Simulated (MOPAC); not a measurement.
**C4H8 (SMILES C=CCC) at MNDO**

What is the adiabatic ionisation energy of C4H8 at MNDO? 

Program for the calculation: MOPAC 23.2.5.

1 further run of the same task is left out (set aside as unsound or not needed).

**The experiment to reproduce.**

From Active Thermochemical Tables, for the gas at 298.15 K: heat of formation -0 kcal/mol.

The runs below are set against these values where they give the same quantity.

**1. The structure to begin with**

C4H8 has 12 atoms, charge 0, and is taken as a singlet. SMILES: `C=CCC`. All atoms were displaced at random from a relaxed shape. The run starts from this shape.

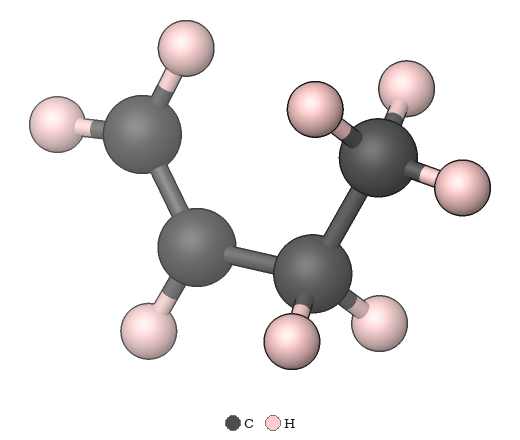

The structure, seen from a chosen angle (carbon dark grey, hydrogen pink).

**2. A geometry optimisation at MNDO**

File input.mop:

```
PRECISE DISP GNORM=0.05 BONDS CYCLES=300 MNDO AUX(PRECISION=6) THREADS=1
C4H8 charge 0
C=CCC
C     -1.006034     1.329677    -0.528108
C     -0.708104     0.670269     0.598178
C      0.218126    -0.464267     0.753796
C      0.891056    -0.951251    -0.528878
H     -0.564946     1.012566    -1.475475
H     -1.696593     2.150558    -0.543906
H     -1.187992     1.031188     1.526103
H     -0.323868    -1.289187     1.204425
H      0.978199    -0.221927     1.487181
H      1.502991    -0.157568    -0.968519
H      0.146323    -1.268502    -1.283135
H      1.543442    -1.790310    -0.301402
```

Started as:

```
$ mopac input.mop
```

input.out:

```text
MOPAC v23.2.5
MNDO CALCULATION RESULTS
[...]
 *  GNORM      - EXIT WHEN GRADIENT NORM DROPS BELOW 0.050
[...]
           Empirical Formula: C4 H8  =    12 atoms
      MOLECULAR POINT GROUP   :   Cs
[...]
 CYCLE:     1 TIME:   0.000 TIME LEFT:  2.00D  GRAD.:    74.764 HEAT:  4.973308
[...]
 CYCLE:    40 TIME:   0.008 TIME LEFT:  2.00D  GRAD.:     0.036 HEAT:  1.045702
[...]
     SCF FIELD WAS ACHIEVED
[...]
                              SUM =          1.04570 KCAL/MOL = FINAL HEAT OF FORMATION
          TOTAL ENERGY            =       -624.92411 EV
          ELECTRONIC ENERGY       =      -2175.91260 EV
          CORE-CORE REPULSION     =       1550.98849 EV
          COSMO AREA              =        110.66 SQUARE ANGSTROMS
          COSMO VOLUME            =         95.93 CUBIC ANGSTROMS
          GRADIENT NORM           =          0.03628          =       0.01047 PER ATOM
          IONIZATION POTENTIAL    =          9.953054 EV
          HOMO LUMO ENERGIES (EV) =         -9.953  1.135
          NO. OF FILLED LEVELS    =         12
          MOLECULAR WEIGHT        =         56.1072         POINT GROUP:  Cs
[...]
                             CARTESIAN COORDINATES
   1    C       -1.052483211     1.385562673    -0.520195881
   2    C       -0.719301296     0.689736776     0.575357618
   3    C        0.225266096    -0.468981526     0.731970727
   4    C        0.933058540    -1.010353686    -0.511568702
   5    H       -0.666157018     1.203596980    -1.520925738
   6    H       -1.760779643     2.213344029    -0.482056013
   7    H       -1.181186920     0.974009363     1.530010480
   8    H       -0.344465140    -1.306840158     1.202812804
   9    H        1.003288851    -0.171309125     1.476547018
  10    H        1.575545723    -0.243611946    -0.989686859
  11    H        0.213635090    -1.379028104    -1.270368620
  12    H        1.587031104    -1.863167052    -0.234007046
[...]
              NET ATOMIC CHARGES AND DIPOLE CONTRIBUTIONS
  ATOM NO.   TYPE          CHARGE      No. of ELECS.   s-Pop       p-Pop
    1          C          -0.055800        4.0558     1.22855     2.82725
    2          C          -0.113015        4.1130     1.22220     2.89081
    3          C           0.019519        3.9805     1.20552     2.77496
    4          C           0.029722        3.9703     1.21994     2.75034
    5          H           0.041241        0.9588     0.95876
    6          H           0.037466        0.9625     0.96253
    7          H           0.044741        0.9553     0.95526
    8          H           0.005813        0.9942     0.99419
    9          H           0.006021        0.9940     0.99398
   10          H          -0.004594        1.0046     1.00459
   11          H          -0.004490        1.0045     1.00449
   12          H          -0.006624        1.0066     1.00662
 DIPOLE           X         Y         Z       TOTAL
 POINT-CHG.     0.054    -0.035    -0.104     0.122
 HYBRID        -0.047     0.036     0.076     0.097
 SUM            0.007     0.001    -0.027     0.028
[...]
 * JOB ENDED NORMALLY *
[...]
```

Run time: 0.18 s. Hardware: 1 thread of Arm Neoverse N1, shared host.

Steps, from the record of the run:

```csv
step,energy from the first frame kept (eV),largest force (eV/Å)
0,0.0000,1.6670
2,-0.0895,1.3159
4,-0.1078,1.0592
6,-0.1262,0.6562
8,-0.1369,0.4630
10,-0.1468,0.3187
12,-0.1574,0.3361
14,-0.1665,0.3140
16,-0.1687,0.1677
18,-0.1701,0.0647
20,-0.1702,0.0164
22,-0.1703,0.0070
24,-0.1703,0.0051
26,-0.1703,0.0039
28,-0.1703,0.0028
30,-0.1703,0.0015
32,-0.1703,0.0039
34,-0.1703,0.0015
36,-0.1703,0.0031
38,-0.1703,0.0013
39,-0.1703,0.0009
```

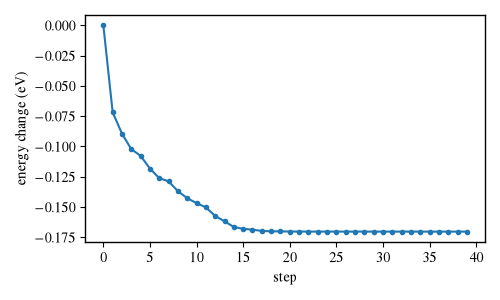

Energy along the run.

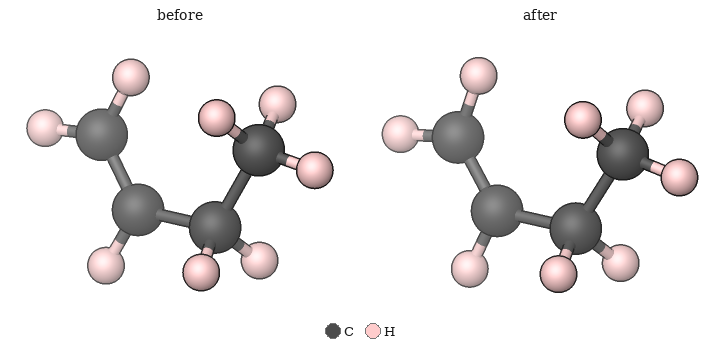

Before and after, at one scale.

After the run. Bond lengths: C1–C2 1.340 Å, C2–C3 1.503 Å, C3–C4 1.530 Å, C1–H5 1.088 Å, C1–H6 1.090 Å, C2–H7 1.098 Å, C3–H8 1.117 Å, C3–H9 1.117 Å, C4–H10 1.109 Å, C4–H11 1.109 Å, C4–H12 1.110 Å. Some angles: C1–C2–C3 129.9°, C2–C3–C4 118.6°, C1–C2–H7 118.2°, C3–C2–H7 111.9°, C2–C1–H5 125.2°, C2–C1–H6 121.8°, C2–C3–H8 107.6°, C2–C3–H9 107.6°, C4–C3–H8 108.2°, C4–C3–H9 108.3°.

**3. The doublet cation: a geometry optimisation at MNDO**

File run.mop:

```
GNORM=0.05 CYCLES=300 DISP CHARGE=1 MNDO AUX(PRECISION=6) THREADS=1


C     -1.052483 1     1.385563 1    -0.520196 1
C     -0.719301 1     0.689737 1     0.575358 1
C      0.225266 1    -0.468982 1     0.731971 1
C      0.933059 1    -1.010354 1    -0.511569 1
H     -0.666157 1     1.203597 1    -1.520926 1
H     -1.760780 1     2.213344 1    -0.482056 1
H     -1.181187 1     0.974009 1     1.530010 1
H     -0.344465 1    -1.306840 1     1.202813 1
H      1.003289 1    -0.171309 1     1.476547 1
H      1.575546 1    -0.243612 1    -0.989687 1
H      0.213635 1    -1.379028 1    -1.270369 1
H      1.587031 1    -1.863167 1    -0.234007 1
```

Started as:

```
$ mopac run.mop
```

run.out, cut to the lines that bear on the results:

```text
MOPAC v23.2.5
MNDO CALCULATION RESULTS
[...]
 *  GNORM      - EXIT WHEN GRADIENT NORM DROPS BELOW 0.050
[...]
           Empirical Formula: C4 H8  =    12 atoms
      MOLECULAR POINT GROUP   :   Cs
[...]
 CYCLE:     1 TIME:   0.000 TIME LEFT:  2.00D  GRAD.:   192.809 HEAT:  221.5603
[...]
 CYCLE:    27 TIME:   0.000 TIME LEFT:  2.00D  GRAD.:     0.038 HEAT:  215.3734
[...]
     SCF FIELD WAS ACHIEVED
[...]
                              SUM =        215.37343 KCAL/MOL = FINAL HEAT OF FORMATION
          TOTAL ENERGY            =       -615.62998 EV
          ELECTRONIC ENERGY       =      -2153.66984 EV
          CORE-CORE REPULSION     =       1538.03987 EV
          COSMO AREA              =        111.28 SQUARE ANGSTROMS
          COSMO VOLUME            =         96.69 CUBIC ANGSTROMS
          GRADIENT NORM           =          0.03799          =       0.01097 PER ATOM
          IONIZATION POTENTIAL    =         17.033366 EV
          ALPHA SOMO LUMO (EV)    =        -17.033 -7.293
          BETA  SOMO LUMO (EV)    =        -17.649 -8.628
          NO. OF ALPHA ELECTRONS  =         12
          NO. OF BETA  ELECTRONS  =         11
          MOLECULAR WEIGHT        =         56.1072         POINT GROUP:  Cs
[...]
                             CARTESIAN COORDINATES
[...]
              NET ATOMIC CHARGES AND DIPOLE CONTRIBUTIONS
  ATOM NO.   TYPE          CHARGE      No. of ELECS.   s-Pop       p-Pop
    1          C           0.210674        3.7893     1.29147     2.49786
    2          C           0.212660        3.7873     1.28602     2.50132
    3          C          -0.087277        4.0873     1.22095     2.86633
    4          C           0.010464        3.9895     1.22182     2.76771
    5          H           0.119448        0.8806     0.88055
    6          H           0.116953        0.8830     0.88305
    7          H           0.115510        0.8845     0.88449
    8          H           0.103231        0.8968     0.89677
    9          H           0.104205        0.8958     0.89579
   10          H           0.019809        0.9802     0.98019
   11          H           0.019957        0.9800     0.98004
   12          H           0.054367        0.9456     0.94563
 DIPOLE           X         Y         Z       TOTAL
[...]
                    (S**2)  =    0.753527
[...]
 * JOB ENDED NORMALLY *
[...]
```

Run time: 0.12 s. Hardware: 1 thread of Arm Neoverse N1, shared host.

Steps, from the record of the run:

```csv
step,energy from the first frame kept (eV),largest force (eV/Å)
0,0.0000,6.1877
2,-0.1813,1.9760
4,-0.2648,0.3334
6,-0.2674,0.1908
8,-0.2679,0.0821
10,-0.2680,0.0791
12,-0.2682,0.0285
14,-0.2682,0.0102
16,-0.2682,0.0082
18,-0.2683,0.0118
20,-0.2683,0.0045
22,-0.2683,0.0025
24,-0.2683,0.0014
26,-0.2683,0.0009
```

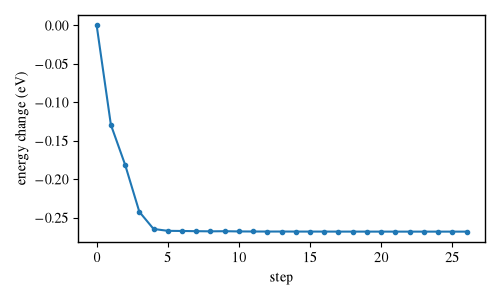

Energy along the run.

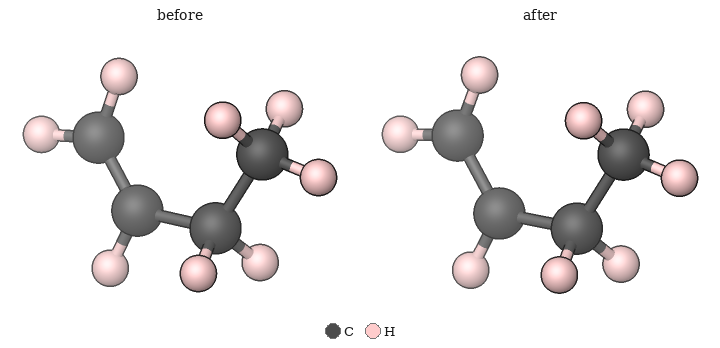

Before and after, at one scale.

After the run. Bond lengths: C1–C2 1.432 Å, C2–C3 1.485 Å, C3–C4 1.532 Å, C1–H5 1.090 Å, C1–H6 1.092 Å, C2–H7 1.101 Å, C3–H8 1.123 Å, C3–H9 1.124 Å, C4–H10 1.108 Å, C4–H11 1.108 Å, C4–H12 1.109 Å. Some angles: C1–C2–C3 128.8°, C2–C3–C4 119.9°, C1–C2–H7 116.3°, C3–C2–H7 114.9°, C2–C1–H5 123.6°, C2–C1–H6 120.4°, C2–C3–H8 106.5°, C2–C3–H9 106.3°, C4–C3–H8 109.2°, C4–C3–H9 109.3°.

**4. Summary of results**

Level: MNDO.

| quantity | value |
| --- | --- |
| run 1, MNDO: total energy at the end | -22.96554 Eh |
| run 1, MNDO: dipole moment | 0.03 D |
| run 1, MNDO: HOMO energy | -9.95 eV |
| run 1, MNDO: LUMO energy | 1.14 eV |
| run 1, MNDO: HOMO–LUMO gap | 11.09 eV |
| run 1, MNDO: heat of formation | 1.0 kcal/mol |
| doublet cation: total energy at the end | -22.62398 Eh |
| doublet cation: HOMO energy (over α and β) | -17.03 eV |
| doublet cation: LUMO energy (over α and β) | -8.63 eV |
| doublet cation: heat of formation | 215.4 kcal/mol |
| doublet cation: ⟨S²⟩ | 0.754 |
| adiabatic ionisation energy (to the doublet cation, no zero-point term) | 9.294 eV |

**Reading.** The adiabatic ionisation energy (to the doublet cation, no zero-point term) is 9.29 eV (897 kJ/mol). The optimisation (run 1, MNDO) took 39 steps and changed the energy by -0.170 eV. The measured heat of formation at 298 K is 0.0 kcal/mol (Active Thermochemical Tables); the method is off by +1.1 kcal/mol. The optimisation (doublet cation) took 26 steps and changed the energy by -0.268 eV.
